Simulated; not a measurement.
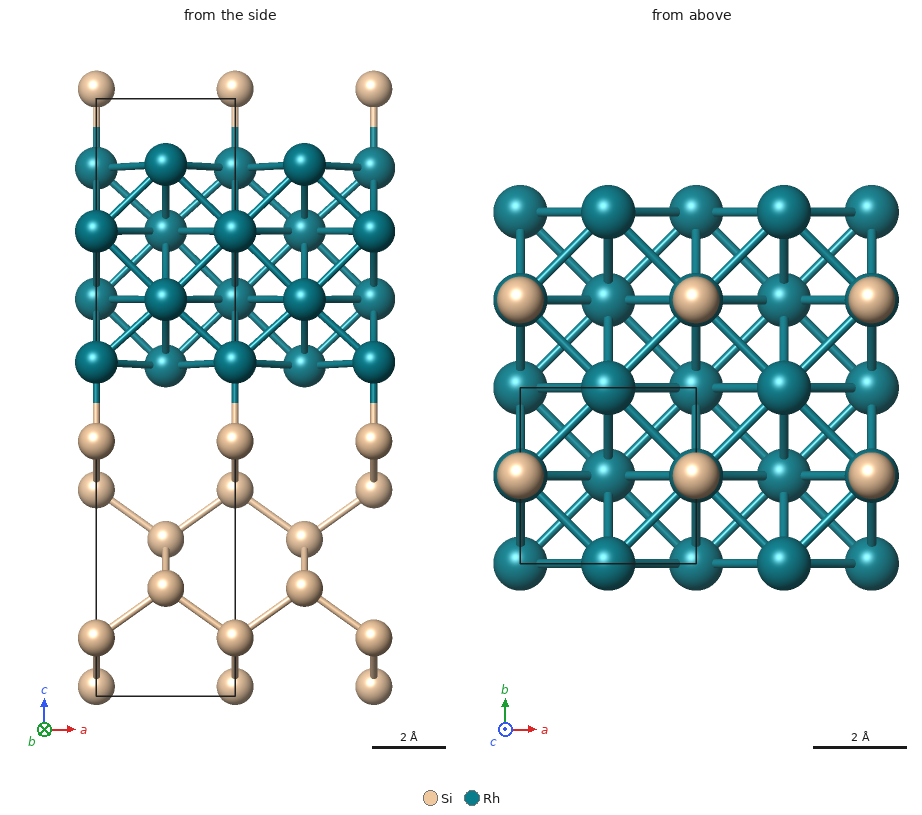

A ball-and-stick picture of a periodic stack of two materials, seen from the side and from above; the box is the simulation cell in a reduced setting, and 2×2 cells are drawn in the plane (a layer on the cell's face shows at both ends).

### State the materials and surface orientations.

Si (1 0 0) (Fd-3m, 6 atoms) and Rh (1 0 0) (Fm-3m, 8 atoms).

### Give the in-plane cell and the period of the stack.

The in-plane vectors are 3.82 and 3.82 Å long, those of Si, to which Rh is strained; the stack repeats after 16.5 Å.

The atoms and the stacking vector were relaxed with DFT LDA, scalar-relativistic, plane waves, PAW, the in-plane cell held. The two parents, named as they started, are listed structures, not always the stable forms, and thin layers can change their stacking on relaxation.

The LDA cell relaxation behind this (14 atoms in its input) took 80 s on 4 threads of Intel Xeon 6975P-C (Granite Rapids), with a peak memory of 1.4 GiB. The host was shared, and the program was a development build.
